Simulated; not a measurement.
# SnSe: densities and their differences

For SnSe at its listed geometry, this session asks how the density differs from that of free atoms, which states sit where, where an added electron goes, how compression changes the bonding charge, how the functional moves the density and where a hole goes.

Computed with an electronic-structure code (DFT PBE, scalar-relativistic, plane waves, PAW, unless a step's input says otherwise).

## 1. Starting point

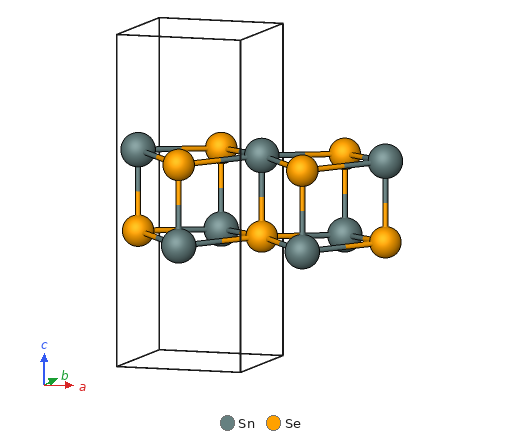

The starting structure, seen slightly off an axis (tin teal, selenium orange). 2×1×1 cells are drawn. Atoms on the faces are drawn again on the opposite ones.

Coordinates:

```cif
data_structure
_symmetry_space_group_name_H-M 'P 1'
_symmetry_Int_Tables_number 1
_cell_length_a 4.2853
_cell_length_b 4.2853
_cell_length_c 10.9907
_cell_angle_alpha 90.000
_cell_angle_beta 90.000
_cell_angle_gamma 90.000
_cell_volume 201.83
loop_
_atom_site_label
_atom_site_type_symbol
_atom_site_fract_x
_atom_site_fract_y
_atom_site_fract_z
_atom_site_occupancy
Sn1 Sn 0.50000 0.00000 0.37223 1
Sn2 Sn 0.00000 0.50000 0.62777 1
Se1 Se 0.50000 0.00000 0.61604 1
Se2 Se 0.00000 0.50000 0.38396 1
```

The structure comes from the Materials Project (structure only).

## 2. The base run

input.yaml reads:

```yaml
crystal:
  lattice:
    - [4.2853274191, 0.0, 0.0]
    - [0.0, 4.2853274191, 0.0]
    - [0.0, 0.0, 10.99069213]
  atoms:
    - { symbol: Sn, position: [0.5, 0.0, 0.37222911] }
    - { symbol: Sn, position: [0.0, 0.5, 0.62777089] }
    - { symbol: Se, position: [0.5, 0.0, 0.61603949] }
    - { symbol: Se, position: [0.0, 0.5, 0.38396051] }
basis:
  ecutwfc: 500
  fft_grid_basis: typed
kpoints:
  mp_grid: { grid: [8, 8, 4] }
hamiltonian:
  xc: pbe
  pseudopotentials: { kind: paw }
scf:
  occupations: { method: gaussian, width: 0.05 }
output:
  forces: true
  stress: true
  eigenvalues: true
  bader: true
  write_density: true
  volumetric_format: npy
  elf: true
```

On the command line:

```
> dft run input.yaml --threads 1 --pin off --max-ram 2560MiB --backend cpu --events-out ev --progress --plain --runs-dir out
```

What it wrote (excerpt; [...] marks lines left out):

```text
Warning: RAYON_NUM_THREADS=1 ignored (pool sized by the plan → 1); use --threads N
[...]
Pseudopotentials: kind: paw
Pseudopotential: Sn, paw, valence charge 14, recommended cutoff 420 eV (normal), Sn.paw
Pseudopotential: Se, paw, valence charge 16, recommended cutoff 420 eV (normal), Se.paw
Functional definition: PBE
[...]
Crystal: 4 atoms, lattice volume = 201.833 Å³
Basis set: ecut = 500 eV, 5113 PW (Γ), exchange–correlation on 64×64×162 points (8 copies of the dense FFT grid, shifted against one another)
Bands: 36, of which v1, the nominal top of the filled ones, is band 30 counted from 1 (29 counted from 0)
Symmetry: 16 space group operations
Space group: P4/nmm (ITA 129), of the structure as read, at distance tolerance 5.9e-5 Å
[...]
E sigma→0 (E₀):  -22988.134288 eV
Fermi energy:    3.221628 eV
[...]
--- Forces (eV/Å), atoms counted from 1 ---
  atom   1  Sn     0.00000000     0.00000000    -0.14311588
  atom   2  Sn     0.00000000     0.00000000     0.14311588
  atom   3  Se     0.00000000     0.00000000     0.23581182
  atom   4  Se     0.00000000     0.00000000    -0.23581182
[...]
--- Stress (GPa, compression-positive) ---
        0.550130       0.000000       0.000000
        0.000000       0.550130       0.000000
        0.000000       0.000000       0.794115
  P = ⅓ Tr σ = 0.6315 GPa (6.315 kbar)
--- Band table (eV; the first three rows and the last of 45) ---
[...]
--- Bader charges: 4 sites ---
  site symbol  charge [e]  shift [e]
     0     Sn      0.8600     0.0004
     1     Sn      0.8600     0.0004
     2     Se     -0.8600     0.0004
     3     Se     -0.8600     0.0004
  estimated error of the sums over rays = 1.9e-4 e
```

Wall time 93 s (1 thread of Arm Neoverse N1, shared host); peak memory 0.61 GiB.

## 3. Density, ELF and deformation density

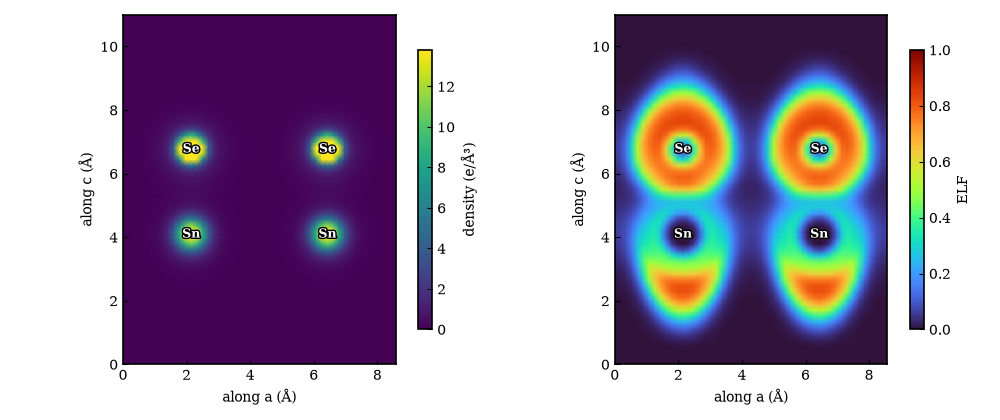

Density (left) and ELF (right) in a lattice plane of the grid's cell (edges 4.29 and 10.99 Å, at 0.000 of the third edge), which holds Sn and Se. Only atoms in the plane are labelled; the density scale stops at 13.80 e/Å³. Both are smooth fields of the valence electrons: close to the nuclei they are not physical.

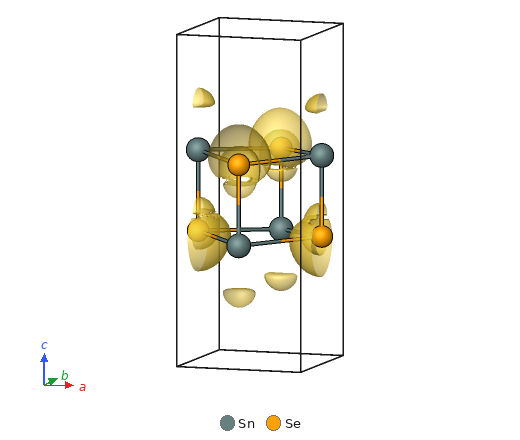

Surface of ELF = 0.76, drawn in one cell.

Outside the cores ELF peaks at 0.83 in the shell around Se, 0.8 Å from Se; 0.82 outside the outer layer, 1.8 Å from Sn.

The reference for the deformation density is the superposition of neutral spherical atoms (taken from a run stopped after its first cycle, not shown).

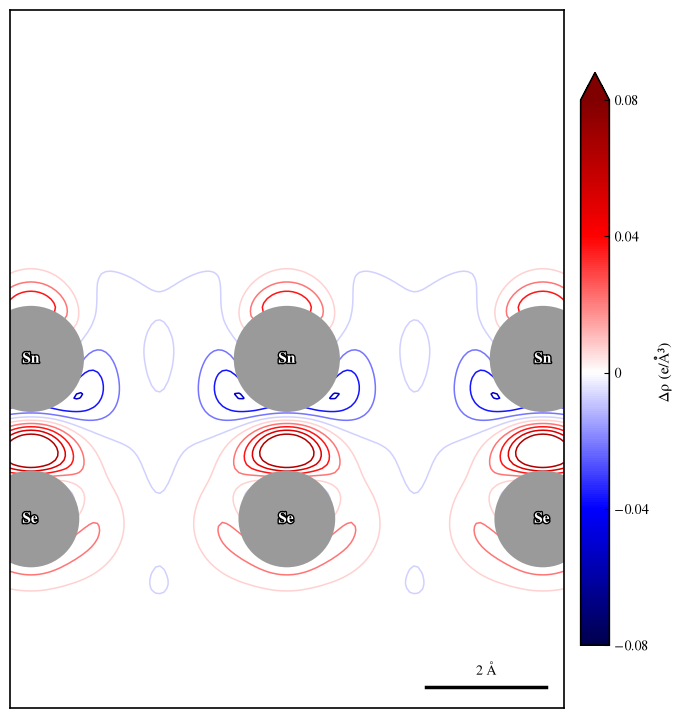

Density of the crystal less the sum of free-atom densities: a map on the (100) plane of the conventional cell, with grey discs over the atomic cores.

What does the deformation density say about the bonding?

- Se–Sn (2.68 Å): Δρ is +0.08 e/Å³ at the midpoint, with a peak of 0.1 e/Å³ 1.1 Å from Se: charge gathers in the bond, as in covalent bonding.
- Se–Sn (3.03 Å): Δρ is +0.03 e/Å³ at the midpoint, with little build-up between the atoms.
- Outside the cores the largest gain is 0.1 e/Å³, 1.1 Å from a Se nucleus, and the largest loss 0.05 e/Å³, at the edge of the Sn core regions.
- In all about 0.19 e an atom is rearranged against the free atoms.
- Bader charges: Sn +0.86 and Se −0.86 e.

## 4. Densities by energy window

The windows are set from the levels of the base run, in eV from its Fermi level.

input.yaml, as its differences from that of step 2:

```diff
@@ -20,9 +20,28 @@
   occupations: { method: gaussian, width: 0.05 }
+  n_extra_bands: 6
 output:
   forces: true
-  stress: true
+  stress: false
   eigenvalues: true
-  bader: true
-  write_density: true
+  bader: false
+  write_density: false
   volumetric_format: npy
-  elf: true
+  band_densities:
+    - { e_range: [-1.12, -0.51] }
+    - { e_range: [0.51, 1.12] }
+    - { e_range: [-7.85, -5.4] }
+    - { e_range: [-5.4, -2.96] }
+    - { e_range: [-7.86, -0.49] }
+    - { e_range: [-14.0, -12.74] }
+    - { e_range: [-21.84, -21.71] }
+  dos:
+    e_range: [-30, 8]
+    de: 0.02
+    method: { smearing: { sigma: 0.03, scheme: gaussian } }
+    projected: { site_lists: { Se: [Se], Sn: [Sn] } }
+checkpoint:
+  read: start.run
+  write: ck
+  compress: false
+  write_wavefunctions: false
+  write_every: 100000
```

On the command line:

```
> dft run input.yaml --threads 1 --pin off --max-ram 2560MiB --backend cpu --events-out ev --progress --plain --runs-dir out
```

What it wrote (excerpt; [...] marks lines left out):

```text
Warning: RAYON_NUM_THREADS=1 ignored (pool sized by the plan → 1); use --threads N
scf.n_extra_bands = 6 over 30 filled bands (N_el = 60.0): the run solves 36 bands
[...]
[... 4 set-up lines as earlier in the session ...]
[...]
Crystal: 4 atoms, lattice volume = 201.833 Å³
[...]
  e_range: [0.51, 1.12]                         1.125000             2.1e-4           0
  e_range: [-7.85, -5.4]                        4.062500             1.4e-6           0
  e_range: [-5.4, -2.96]                        4.781250             1.9e-6           0
  e_range: [-7.86, -0.49]                      16.000000             1.9e-6           0
  e_range: [-14, -12.74]                        4.000000             7.0e-7           0
  e_range: [-21.84, -21.71]                    20.000000             3.5e-7           0
```

Wall time 49 s (1 thread of Arm Neoverse N1, shared host); peak memory 0.6 GiB.

```csv
window (eV from the valence-band maximum),what it holds,electrons a cell,main Löwdin character
−21.32 to −21.19 eV,a separate group of bands (semicore or deep states),20.00,Sn 4d (over 95 %)
−13.5 to −12.2 eV,a separate group of bands (semicore or deep states),4.00,Se 4s (80 %) and Sn 5p (10 %)
−7.3 to 0.0 eV,the whole upper valence band,16.00,"Se 4p (55 %), Sn 5s (20 %) and Sn 5p (20 %)"
−7.3 to −4.9 eV,the lower third of the upper valence band,4.06,Sn 5s (65 %) and Se 4p (30 %)
−4.9 to −2.4 eV,the middle third of the upper valence band,4.78,Se 4p (65 %) and Sn 5p (30 %)
−0.6 to 0.0 eV,the top of the valence band,1.41,"Se 4p (65 %), Sn 5s (20 %) and Sn 5p (15 %)"
+1.0 to +1.6 eV,the bottom of the conduction band,1.12,Sn 5p (85 %) and Se 4s (10 %)
```

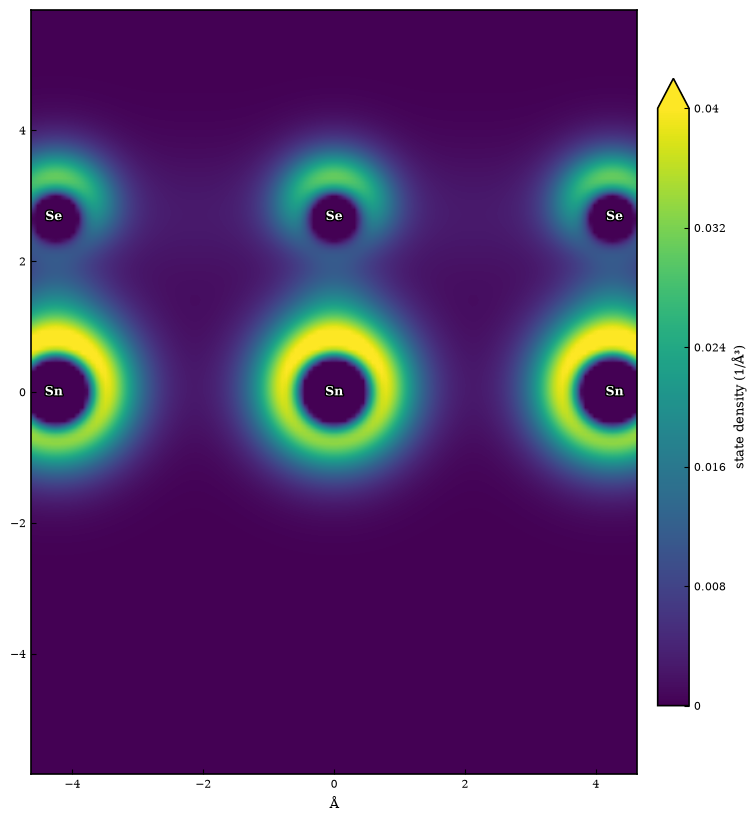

Density of the Kohn–Sham states from −7.3 to −4.9 eV about the valence-band maximum (the lower third of the upper valence band), scaled to one electron a cell: a map on the (010) plane of the conventional cell.

What is the character of these states?

Projected on a minimal set of atomic orbitals (Löwdin), they are Sn 5s (65 %) and Se 4p (30 %).
In space (atomic cells sized by Bader volumes) the density divides as Sn about 65 % and Se about 35 %.

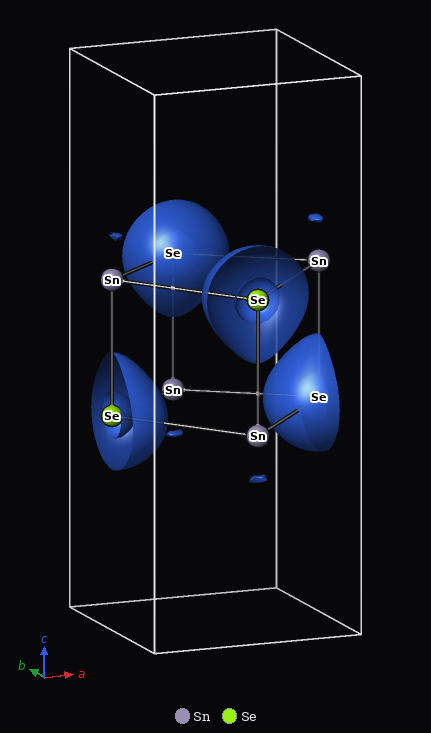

Density of the Kohn–Sham states from −7.3 to 0.0 eV about the valence-band maximum (the whole upper valence band), scaled to one electron a cell: blue surface at 0.02 1/Å³, in the conventional cell seen slightly off an axis.

Which atoms and orbitals make up these states?

Projected on a minimal set of atomic orbitals (Löwdin), they are Se 4p (55 %), Sn 5s (20 %) and Sn 5p (20 %).
In space (atomic cells sized by Bader volumes) the density divides as Se about 60 % and Sn about 40 %.
The group holds 16 electrons' worth of states (spin counted) in the cell of the calculation (4 atoms).

## 5. Adding 0.1 electron a cell

A uniform background keeps the cell neutral, and the atoms stay fixed.

input.yaml, as its differences from that of step 2:

```diff
@@ -10,2 +10,3 @@
     - { symbol: Se, position: [0.0, 0.5, 0.38396051] }
+total_charge: -0.1
 basis:
@@ -27,2 +28 @@
   volumetric_format: npy
-  elf: true
```

On the command line:

```
> dft run input.yaml --threads 1 --pin off --max-ram 2560MiB --backend cpu --events-out ev --progress --plain --runs-dir out
```

What it wrote (excerpt; [...] marks lines left out):

```text
Warning: RAYON_NUM_THREADS=1 ignored (pool sized by the plan → 1); use --threads N
[...]
[... 4 set-up lines as earlier in the session ...]
[...]
Crystal: 4 atoms, lattice volume = 201.833 Å³
[...]
--- Stress (GPa, compression-positive) ---
        0.714173       0.000000       0.000000
        0.000000       0.714173       0.000000
        0.000000       0.000000       0.577136
  P = ⅓ Tr σ = 0.6685 GPa (6.685 kbar)
--- Band table (eV; the first three rows and the last of 45) ---
[...]
--- Bader charges: 4 sites ---
  site symbol  charge [e]  shift [e]
     0     Sn      0.8204     0.0004
     1     Sn      0.8204     0.0004
     2     Se     -0.8704     0.0004
     3     Se     -0.8704     0.0004
  estimated error of the sums over rays = 1.7e-4 e
```

Wall time 96 s (1 thread of Arm Neoverse N1, shared host); peak memory 0.61 GiB.

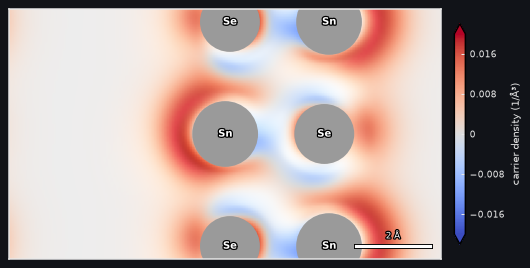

Where the extra electron sits when 0.1 electron is added to the 4-atom cell (uniform compensating background, atoms fixed); the change of density for each carrier, counted positive where the carrier is: a map on the (11̄0) plane of the conventional cell, with grey discs over the atomic cores.

On which atoms does the carrier sit?

- In space (atomic cells sized by Bader volumes, not orbital character) the change of density that the added electron brings, screening included, divides as Sn about 60 % and Se about 40 %; this need not match the band edge's orbital character.
- Outside the cores it is densest 1.3 Å from a Sn nucleus.
- There is almost no counter-flow of charge.

(Part 1 of 3 ends here.)
